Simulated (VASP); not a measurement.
# The band structure of ZnS

Sphalerite (ZnS), cubic, space group F4̄3m (No. 216), a = 5.409 Å. The plot shows bands taken from an r²SCAN calculation by VASP (5 × 5 × 5 k-points). Zero is the top of the valence band.

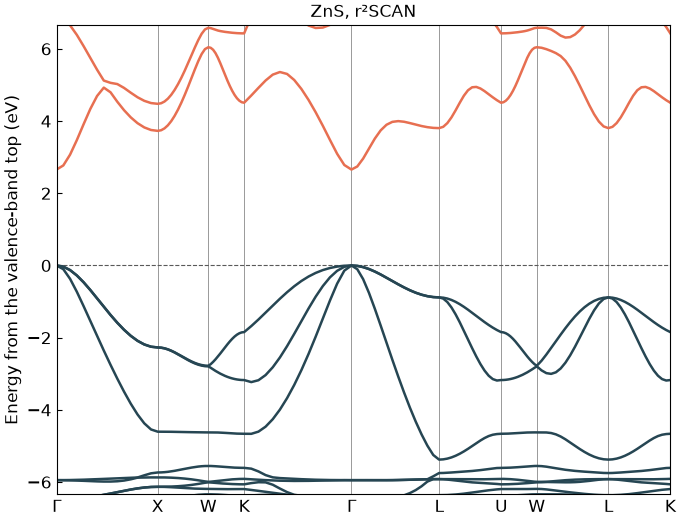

**Where on the path is the highest filled state?** At Γ.

**Where does the lowest empty state lie?** At Γ.

**Is the gap on this path direct, and how large is it?** Direct, 2.66 eV.

Measured cost: 1.7 min on 4 MPI ranks of Intel Xeon Platinum 8488C (Sapphire Rapids), shared host (VASP, SCF and bands, r2SCAN, ZnS, 2 atoms, k-mesh 5×5×5, cutoff 400 eV).
